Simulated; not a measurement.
# AlNH (quartet): PBE, r2SCAN, PBE0, B3LYP, wB97M-V, B2PLYP over vertical spin and charge gaps, 6-31G

How well do these functionals follow the top wave-function level for AlNH (quartet) over vertical spin and charge gaps?

The runs use an electronic-structure code, Gaussian basis; 6-31G, all electrons in the functionals, frozen cores in the correlation of double hybrids and RPA.

Plan: PBE, r2SCAN, PBE0, B3LYP, wB97M-V, B2PLYP, at charge 0, quartet; charge 0, doublet; charge 0, sextet; charge 1, triplet; charge 1, quintet.

23 further runs of the same task are left out: 5 for a known fault of the program, 8 that didn't finish, 10 set aside as unsound or not needed.

## (1) The system

The geometry is a PBE0/def2-TZVP stationary point (not a proven minimum).

3 atoms, charge 0, spin multiplicity 4.

Atoms are counted from 1 here; the program's logs count them from 0.

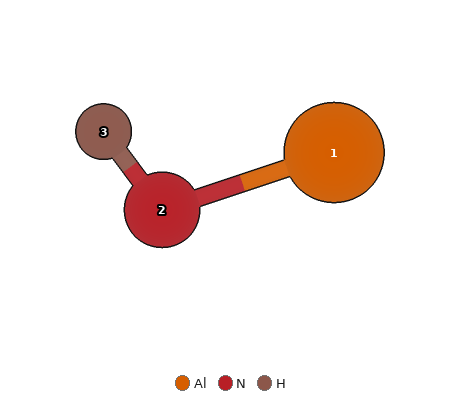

The structure; aluminium orange, nitrogen red, hydrogen brown; atoms are numbered from 1 in the order of the file.

Geometry (Å):

```
Al    0.0000   -0.0319    0.6899
N     0.0000    0.1209   -1.2129
H     0.0000   -0.8261   -1.6143
```

No dispersion term is added; wB97M-V holds VV10 nonlocal correlation. B3LYP takes the VWN-RPA correlation.

The geometry shown and the zero of energy belong to the point charge 0, quartet. The yardstick, FCI, and other wave-function levels (R restricted, U unrestricted, valence and pair active spaces) come from earlier runs.

## (2) PBE, charge 0, quartet

Input file in.yaml:

```yaml
crystal:
  periodic: [false, false, false]
  atoms:
    - {symbol: Al, position_ang: [0.000000, -0.031887, 0.689947]}
    - {symbol: N, position_ang: [0.000000, 0.120874, -1.212902]}
    - {symbol: H, position_ang: [0.000000, -0.826124, -1.614269]}
basis:
  gaussian: {orbitals: 6-31G}
magnetization: {spin_polarized: true, initial_magnetization: 3}
hamiltonian: {xc: {name: PBE}}
output: {orbitals: {seedname: orbitals}}
```

On the command line:

```bash
> dft run in.yaml --threads 1 --pin off --events-out ev --progress --plain --max-ram 2393MiB
```

Output (excerpt; [...] marks lines left out):

```text
Functional definition: PBE
  name "PBE"
  cite "Perdew, Burke & Ernzerhof, Phys. Rev. Lett. 77, 3865 (1996) doi:10.1103/PhysRevLett.77.3865"
  parent pbe
[...]
302 factors; integrals over basis functions are off by at most 2.8e-4 eV
[...]
mean field -8091.81193841 eV, -297.3686039093 hartree, gradient 2.6e-6 eV, S^2 3.753141; 8 other end points of the search recorded, 0 dependent functions left out
reference -8091.81197238 eV, -297.3686051577 hartree; 12, 9 occupied and 12, 15 virtual orbitals, 302 factors
Total energy: -8091.81197238 eV, -297.3686051577 hartree
```

Run time: 5.5 s. Hardware: 1 thread of Intel Xeon at 2.50GHz, shared host.

From the report: ⟨S²⟩ of the determinant 3.753 (pure quartet: 3.75).

## (3) PBE, charge 0, doublet

Changes to in.yaml since step 2:

```diff
@@ -8,3 +8,3 @@
   gaussian: {orbitals: 6-31G}
-magnetization: {spin_polarized: true, initial_magnetization: 3}
+magnetization: {spin_polarized: true, initial_magnetization: 1}
 hamiltonian: {xc: {name: PBE}}
```

The command is unchanged.

Output (excerpt; [...] marks lines left out):

```text
Functional definition: PBE
  name "PBE"
  cite "Perdew, Burke & Ernzerhof, Phys. Rev. Lett. 77, 3865 (1996) doi:10.1103/PhysRevLett.77.3865"
  parent pbe
[...]
302 factors; integrals over basis functions are off by at most 2.8e-4 eV
[...]
mean field -8094.36613048 eV, -297.4624687367 hartree, gradient 1.1e-5 eV, S^2 0.764858; 4 other end points of the search recorded, 0 dependent functions left out
reference -8094.36615931 eV, -297.4624697962 hartree; 11, 10 occupied and 13, 14 virtual orbitals, 302 factors
Total energy: -8094.36615931 eV, -297.4624697962 hartree
```

Wall time 2.8 s (1 thread of Intel Xeon at 2.50GHz, shared host).

From the report: ⟨S²⟩ of the determinant 0.765 (pure doublet: 0.75).

From charge 0, quartet: -246.4 kJ/mol.

## (4) PBE, charge 0, sextet

Changes to in.yaml since step 3:

```diff
@@ -8,3 +8,3 @@
   gaussian: {orbitals: 6-31G}
-magnetization: {spin_polarized: true, initial_magnetization: 1}
+magnetization: {spin_polarized: true, initial_magnetization: 5}
 hamiltonian: {xc: {name: PBE}}
```

The command is unchanged.

Output (excerpt; [...] marks lines left out):

```text
Functional definition: PBE
  name "PBE"
  cite "Perdew, Burke & Ernzerhof, Phys. Rev. Lett. 77, 3865 (1996) doi:10.1103/PhysRevLett.77.3865"
  parent pbe
[...]
302 factors; integrals over basis functions are off by at most 2.8e-4 eV
[...]
mean field -8087.13293987 eV, -297.1966538847 hartree, gradient 2.2e-5 eV, S^2 8.753088; 4 other end points of the search recorded, 0 dependent functions left out
reference -8087.13297463 eV, -297.1966551619 hartree; 13, 8 occupied and 11, 16 virtual orbitals, 302 factors
Total energy: -8087.13297463 eV, -297.1966551619 hartree
```

Run time: 4.3 s. Hardware: 1 thread of Intel Xeon at 2.50GHz, shared host.

From the report: ⟨S²⟩ of the determinant 8.753 (pure sextet: 8.75).

From charge 0, quartet: +451.5 kJ/mol.

## (5) PBE, charge 1, triplet

Changes to in.yaml since step 4:

```diff
@@ -8,3 +8,4 @@
   gaussian: {orbitals: 6-31G}
-magnetization: {spin_polarized: true, initial_magnetization: 5}
+total_charge: 1
+magnetization: {spin_polarized: true, initial_magnetization: 2}
 hamiltonian: {xc: {name: PBE}}
```

The command is unchanged.

Output (excerpt; [...] marks lines left out):

```text
Functional definition: PBE
  name "PBE"
  cite "Perdew, Burke & Ernzerhof, Phys. Rev. Lett. 77, 3865 (1996) doi:10.1103/PhysRevLett.77.3865"
  parent pbe
[...]
302 factors; integrals over basis functions are off by at most 2.8e-4 eV
[...]
mean field -8085.92647412 eV, -297.1523170859 hartree, gradient 3.1e-5 eV, S^2 2.012697; 3 other end points of the search recorded, 0 dependent functions left out
reference -8085.92650791 eV, -297.1523183279 hartree; 11, 9 occupied and 13, 15 virtual orbitals, 302 factors
Total energy: -8085.92650791 eV, -297.1523183279 hartree
```

It took 2.1 s on 1 thread of Intel Xeon at 2.50GHz, shared host.

From the report: ⟨S²⟩ of the determinant 2.013 (pure triplet: 2.00).

From charge 0, quartet: +567.9 kJ/mol.

## (6) PBE, charge 1, quintet

Changes to in.yaml since step 5:

```diff
@@ -9,3 +9,3 @@
 total_charge: 1
-magnetization: {spin_polarized: true, initial_magnetization: 2}
+magnetization: {spin_polarized: true, initial_magnetization: 4}
 hamiltonian: {xc: {name: PBE}}
```

Same command.

Output (excerpt; [...] marks lines left out):

```text
Functional definition: PBE
  name "PBE"
  cite "Perdew, Burke & Ernzerhof, Phys. Rev. Lett. 77, 3865 (1996) doi:10.1103/PhysRevLett.77.3865"
  parent pbe
[...]
302 factors; integrals over basis functions are off by at most 2.8e-4 eV
[...]
mean field -8081.22882548 eV, -296.9796816827 hartree, gradient 9.2e-7 eV, S^2 6.002940; 4 other end points of the search recorded, 0 dependent functions left out
reference -8081.22886368 eV, -296.9796830865 hartree; 12, 8 occupied and 12, 16 virtual orbitals, 302 factors
Total energy: -8081.22886368 eV, -296.9796830865 hartree
```

It took 3.1 s on 1 thread of Intel Xeon at 2.50GHz, shared host.

From the report: ⟨S²⟩ of the determinant 6.003 (pure quintet: 6.00).

From charge 0, quartet: +1021.1 kJ/mol.

## (7) r2SCAN, charge 0, quartet

Input file in.yaml:

```yaml
crystal:
  periodic: [false, false, false]
  atoms:
    - {symbol: Al, position_ang: [0.000000, -0.031887, 0.689947]}
    - {symbol: N, position_ang: [0.000000, 0.120874, -1.212902]}
    - {symbol: H, position_ang: [0.000000, -0.826124, -1.614269]}
basis:
  gaussian: {orbitals: 6-31G}
magnetization: {spin_polarized: true, initial_magnetization: 3}
hamiltonian: {xc: {name: r2SCAN}}
output: {forces: true}
```

Same command.

Output:

```text
Functional definition: r2SCAN
  name "r2SCAN"
  cite "Furness, Kaplan, Ning, Perdew & Sun, J. Phys. Chem. Lett. 11, 8208 (2020) doi:10.1021/acs.jpclett.0c02405"
  cite "Furness, Kaplan, Ning, Perdew & Sun, J. Phys. Chem. Lett. 11, 9248 (2020) doi:10.1021/acs.jpclett.0c03077"
  parent r2scan
  parameter k0 = 0.174
  parameter k1 = 0.065
  parameter a1 = 4.9479
  exchange = r2scan_x(k0 = k0, k1 = k1, a1 = a1)
  correlation = r2scan_c
302 factors; integrals over basis functions are off by at most 2.8e-4 eV
mean field evaluation 1: about -8092.1973 eV, gradient 2.7e1 eV
mean field evaluation 2: about -8063.4982 eV, gradient 6.5e1 eV
mean field evaluation 4: about -8095.6447 eV, gradient 4.1e0 eV
mean field evaluation 8: about -8095.7808 eV, gradient 3.5e-2 eV
mean field evaluation 16: about -8095.7808 eV, gradient 6.2e-6 eV
mean field evaluation 32: about -8095.7540 eV, gradient 2.4e-1 eV
mean field -8095.78082170 eV, -297.5144576801 hartree, gradient 6.2e-6 eV, S^2 3.757140; 5 other end points of the search recorded, 0 dependent functions left out
the calculation of the forces begins
reference -8095.78083551 eV, -297.5144581876 hartree; 12, 9 occupied and 12, 15 virtual orbitals, 302 factors
Total energy: -8095.78083551 eV, -297.5144581876 hartree
Atom 0 at     0.000000    -0.031887     0.689947 Å, force     0.000000     0.033540     1.347364 eV/Å
Atom 1 at     0.000000     0.120874    -1.212902 Å, force     0.000000     0.428470    -0.866812 eV/Å
Atom 2 at     0.000000    -0.826124    -1.614269 Å, force    -0.000000    -0.462010    -0.480552 eV/Å
Dipole moment:     0.000000    -0.235790     0.088669 e Å
```

It took 9.5 s on 1 thread of Intel Xeon at 2.50GHz, shared host.

From the report: ⟨S²⟩ of the determinant 3.757 (pure quartet: 3.75).

## (8) r2SCAN, charge 0, doublet

Changes to in.yaml since step 7:

```diff
@@ -8,4 +8,3 @@
   gaussian: {orbitals: 6-31G}
-magnetization: {spin_polarized: true, initial_magnetization: 3}
+magnetization: {spin_polarized: true, initial_magnetization: 1}
 hamiltonian: {xc: {name: r2SCAN}}
-output: {forces: true}
```

Same command.

Output (excerpt; [...] marks lines left out):

```text
Functional definition: r2SCAN
  name "r2SCAN"
  cite "Furness, Kaplan, Ning, Perdew & Sun, J. Phys. Chem. Lett. 11, 8208 (2020) doi:10.1021/acs.jpclett.0c02405"
  cite "Furness, Kaplan, Ning, Perdew & Sun, J. Phys. Chem. Lett. 11, 9248 (2020) doi:10.1021/acs.jpclett.0c03077"
  parent r2scan
[...]
302 factors; integrals over basis functions are off by at most 2.8e-4 eV
[...]
mean field -8098.10510343 eV, -297.5998734583 hartree, gradient 6.2e-7 eV, S^2 0.792654; 4 other end points of the search recorded, 0 dependent functions left out
reference -8098.10511592 eV, -297.5998739173 hartree; 11, 10 occupied and 13, 14 virtual orbitals, 302 factors
Total energy: -8098.10511592 eV, -297.5998739173 hartree
```

Run time: 7 s. Hardware: 1 thread of Intel Xeon at 2.50GHz, shared host.

From the report: ⟨S²⟩ of the determinant 0.793 (pure doublet: 0.75).

From charge 0, quartet: -224.3 kJ/mol.

## (9) r2SCAN, charge 0, sextet

Changes to in.yaml since step 8:

```diff
@@ -8,3 +8,3 @@
   gaussian: {orbitals: 6-31G}
-magnetization: {spin_polarized: true, initial_magnetization: 1}
+magnetization: {spin_polarized: true, initial_magnetization: 5}
 hamiltonian: {xc: {name: r2SCAN}}
```

Same command.

Output (excerpt; [...] marks lines left out):

```text
Functional definition: r2SCAN
  name "r2SCAN"
  cite "Furness, Kaplan, Ning, Perdew & Sun, J. Phys. Chem. Lett. 11, 8208 (2020) doi:10.1021/acs.jpclett.0c02405"
  cite "Furness, Kaplan, Ning, Perdew & Sun, J. Phys. Chem. Lett. 11, 9248 (2020) doi:10.1021/acs.jpclett.0c03077"
  parent r2scan
[...]
302 factors; integrals over basis functions are off by at most 2.8e-4 eV
[...]
mean field -8091.53480812 eV, -297.3584195593 hartree, gradient 4.4e-5 eV, S^2 8.756134; 0 other end points of the search recorded, 0 dependent functions left out
reference -8091.53482164 eV, -297.3584200559 hartree; 13, 8 occupied and 11, 16 virtual orbitals, 302 factors
Total energy: -8091.53482164 eV, -297.3584200559 hartree
```

It took 3.1 s on 1 thread of Intel Xeon at 2.50GHz, shared host.

From the report: ⟨S²⟩ of the determinant 8.756 (pure sextet: 8.75).

From charge 0, quartet: +409.7 kJ/mol.

## (10) r2SCAN, charge 1, triplet

Changes to in.yaml since step 9:

```diff
@@ -8,3 +8,4 @@
   gaussian: {orbitals: 6-31G}
-magnetization: {spin_polarized: true, initial_magnetization: 5}
+total_charge: 1
+magnetization: {spin_polarized: true, initial_magnetization: 2}
 hamiltonian: {xc: {name: r2SCAN}}
```

Same command.

Output (excerpt; [...] marks lines left out):

```text
Functional definition: r2SCAN
  name "r2SCAN"
  cite "Furness, Kaplan, Ning, Perdew & Sun, J. Phys. Chem. Lett. 11, 8208 (2020) doi:10.1021/acs.jpclett.0c02405"
  cite "Furness, Kaplan, Ning, Perdew & Sun, J. Phys. Chem. Lett. 11, 9248 (2020) doi:10.1021/acs.jpclett.0c03077"
  parent r2scan
[...]
302 factors; integrals over basis functions are off by at most 2.8e-4 eV
[...]
mean field -8089.79125786 eV, -297.2943452690 hartree, gradient 1.2e-5 eV, S^2 2.029214; 2 other end points of the search recorded, 0 dependent functions left out
reference -8089.79127124 eV, -297.2943457607 hartree; 11, 9 occupied and 13, 15 virtual orbitals, 302 factors
Total energy: -8089.79127124 eV, -297.2943457607 hartree
```

Run time: 2.9 s. Hardware: 1 thread of Intel Xeon at 2.50GHz, shared host.

From the report: ⟨S²⟩ of the determinant 2.029 (pure triplet: 2.00).

From charge 0, quartet: +577.9 kJ/mol.

## (11) r2SCAN, charge 1, quintet

Changes to in.yaml since step 10:

```diff
@@ -9,3 +9,3 @@
 total_charge: 1
-magnetization: {spin_polarized: true, initial_magnetization: 2}
+magnetization: {spin_polarized: true, initial_magnetization: 4}
 hamiltonian: {xc: {name: r2SCAN}}
```

Launched as before.

Output (excerpt; [...] marks lines left out):

```text
Functional definition: r2SCAN
  name "r2SCAN"
  cite "Furness, Kaplan, Ning, Perdew & Sun, J. Phys. Chem. Lett. 11, 8208 (2020) doi:10.1021/acs.jpclett.0c02405"
  cite "Furness, Kaplan, Ning, Perdew & Sun, J. Phys. Chem. Lett. 11, 9248 (2020) doi:10.1021/acs.jpclett.0c03077"
  parent r2scan
[...]
302 factors; integrals over basis functions are off by at most 2.8e-4 eV
[...]
mean field -8085.53563758 eV, -297.1379541081 hartree, gradient 3.7e-6 eV, S^2 6.005747; 4 other end points of the search recorded, 0 dependent functions left out
reference -8085.53565337 eV, -297.1379546884 hartree; 12, 8 occupied and 12, 16 virtual orbitals, 302 factors
Total energy: -8085.53565337 eV, -297.1379546884 hartree
```

It took 6.5 s on 1 thread of Intel Xeon at 2.50GHz, shared host.

From the report: ⟨S²⟩ of the determinant 6.006 (pure quintet: 6.00).

From charge 0, quartet: +988.5 kJ/mol.

## (12) PBE0, charge 0, quartet

Changes to in.yaml since step 11:

```diff
@@ -8,4 +8,4 @@
   gaussian: {orbitals: 6-31G}
-total_charge: 1
-magnetization: {spin_polarized: true, initial_magnetization: 4}
-hamiltonian: {xc: {name: r2SCAN}}
+magnetization: {spin_polarized: true, initial_magnetization: 3}
+hamiltonian: {xc: {name: PBE0}}
+output: {forces: true, orbitals: {seedname: orbitals}}
```

Same command.

Output:

```text
Functional definition: PBE0
  name "PBE0"
  cite "Adamo & Barone, J. Chem. Phys. 110, 6158 (1999) doi:10.1063/1.478522"
  cite "Perdew, Burke & Ernzerhof, Phys. Rev. Lett. 77, 3865 (1996) doi:10.1103/PhysRevLett.77.3865"
  parent pbe
  parameter a = 0.25
  parameter kappa = 0.804
  parameter beta = 0.06672455060314922
  exchange = (1 - a)*pbe_x(kappa = kappa, mu = beta*pi^2/3) + a*exact_x
  correlation = pbe_c(beta = beta)
302 factors; integrals over basis functions are off by at most 2.8e-4 eV
mean field evaluation 1: about -8089.8531 eV, gradient 2.2e1 eV
mean field evaluation 2: about -8080.6661 eV, gradient 4.3e1 eV
mean field evaluation 4: about -8092.4030 eV, gradient 1.0e0 eV
mean field evaluation 8: about -8092.4515 eV, gradient 4.6e-2 eV
mean field evaluation 16: about -8092.4515 eV, gradient 3.0e-5 eV
mean field evaluation 32: about -8092.3678 eV, gradient 1.2e-1 eV
mean field -8092.45153358 eV, -297.3921085983 hartree, gradient 6.1e-6 eV, S^2 3.757270; 5 other end points of the search recorded, 0 dependent functions left out
the calculation of the forces begins
reference -8092.45155914 eV, -297.3921095378 hartree; 12, 9 occupied and 12, 15 virtual orbitals, 302 factors
Total energy: -8092.45155914 eV, -297.3921095378 hartree
Atom 0 at     0.000000    -0.031887     0.689947 Å, force     0.000000     0.016582     1.401440 eV/Å
Atom 1 at     0.000000     0.120874    -1.212902 Å, force    -0.000000     0.356469    -0.983945 eV/Å
Atom 2 at     0.000000    -0.826124    -1.614269 Å, force    -0.000000    -0.373051    -0.417495 eV/Å
Dipole moment:     0.000000    -0.238038     0.073817 e Å
```

Run time: 6 s. Hardware: 1 thread of Intel Xeon at 2.50GHz, shared host.

From the report: ⟨S²⟩ of the determinant 3.757 (pure quartet: 3.75).

## (13) PBE0, charge 0, doublet

Changes to in.yaml since step 12:

```diff
@@ -8,4 +8,4 @@
   gaussian: {orbitals: 6-31G}
-magnetization: {spin_polarized: true, initial_magnetization: 3}
+magnetization: {spin_polarized: true, initial_magnetization: 1}
 hamiltonian: {xc: {name: PBE0}}
-output: {forces: true, orbitals: {seedname: orbitals}}
+output: {orbitals: {seedname: orbitals}}
```

Same command.

Output (excerpt; [...] marks lines left out):

```text
Functional definition: PBE0
  name "PBE0"
  cite "Adamo & Barone, J. Chem. Phys. 110, 6158 (1999) doi:10.1063/1.478522"
  cite "Perdew, Burke & Ernzerhof, Phys. Rev. Lett. 77, 3865 (1996) doi:10.1103/PhysRevLett.77.3865"
  parent pbe
[...]
302 factors; integrals over basis functions are off by at most 2.8e-4 eV
[...]
mean field -8094.76217651 eV, -297.4770231599 hartree, gradient 4.0e-6 eV, S^2 0.785909; 1 other end points of the search recorded, 0 dependent functions left out
reference -8094.76219838 eV, -297.4770239635 hartree; 11, 10 occupied and 13, 14 virtual orbitals, 302 factors
Total energy: -8094.76219838 eV, -297.4770239635 hartree
```

It took 3.3 s on 1 thread of Intel Xeon at 2.50GHz, shared host.

From the report: ⟨S²⟩ of the determinant 0.786 (pure doublet: 0.75).

From charge 0, quartet: -222.9 kJ/mol.

## (14) PBE0, charge 0, sextet

Changes to in.yaml since step 13:

```diff
@@ -8,3 +8,3 @@
   gaussian: {orbitals: 6-31G}
-magnetization: {spin_polarized: true, initial_magnetization: 1}
+magnetization: {spin_polarized: true, initial_magnetization: 5}
 hamiltonian: {xc: {name: PBE0}}
```

The command is unchanged.

Output (excerpt; [...] marks lines left out):

```text
Functional definition: PBE0
  name "PBE0"
  cite "Adamo & Barone, J. Chem. Phys. 110, 6158 (1999) doi:10.1063/1.478522"
  cite "Perdew, Burke & Ernzerhof, Phys. Rev. Lett. 77, 3865 (1996) doi:10.1103/PhysRevLett.77.3865"
  parent pbe
[...]
302 factors; integrals over basis functions are off by at most 2.8e-4 eV
[...]
mean field -8088.10607070 eV, -297.2324157832 hartree, gradient 2.4e-5 eV, S^2 8.754120; 0 other end points of the search recorded, 0 dependent functions left out
reference -8088.10609681 eV, -297.2324167427 hartree; 13, 8 occupied and 11, 16 virtual orbitals, 302 factors
Total energy: -8088.10609681 eV, -297.2324167427 hartree
```

It took 2.6 s on 1 thread of Intel Xeon at 2.50GHz, shared host.

From the report: ⟨S²⟩ of the determinant 8.754 (pure sextet: 8.75).

From charge 0, quartet: +419.3 kJ/mol.

## (15) PBE0, charge 1, triplet

Changes to in.yaml since step 14:

```diff
@@ -8,3 +8,4 @@
   gaussian: {orbitals: 6-31G}
-magnetization: {spin_polarized: true, initial_magnetization: 5}
+total_charge: 1
+magnetization: {spin_polarized: true, initial_magnetization: 2}
 hamiltonian: {xc: {name: PBE0}}
```

The command is unchanged.

Output (excerpt; [...] marks lines left out):

```text
Functional definition: PBE0
  name "PBE0"
  cite "Adamo & Barone, J. Chem. Phys. 110, 6158 (1999) doi:10.1063/1.478522"
  cite "Perdew, Burke & Ernzerhof, Phys. Rev. Lett. 77, 3865 (1996) doi:10.1103/PhysRevLett.77.3865"
  parent pbe
[...]
302 factors; integrals over basis functions are off by at most 2.8e-4 eV
[...]
mean field -8086.51444143 eV, -297.1739244863 hartree, gradient 8.1e-5 eV, S^2 2.027092; 1 other end points of the search recorded, 0 dependent functions left out
reference -8086.51446679 eV, -297.1739254181 hartree; 11, 9 occupied and 13, 15 virtual orbitals, 302 factors
Total energy: -8086.51446679 eV, -297.1739254181 hartree
```

Wall time 1.9 s (1 thread of Intel Xeon at 2.50GHz, shared host).

From the report: ⟨S²⟩ of the determinant 2.027 (pure triplet: 2.00).

From charge 0, quartet: +572.8 kJ/mol.

(Part 1 of 3 ends here.)
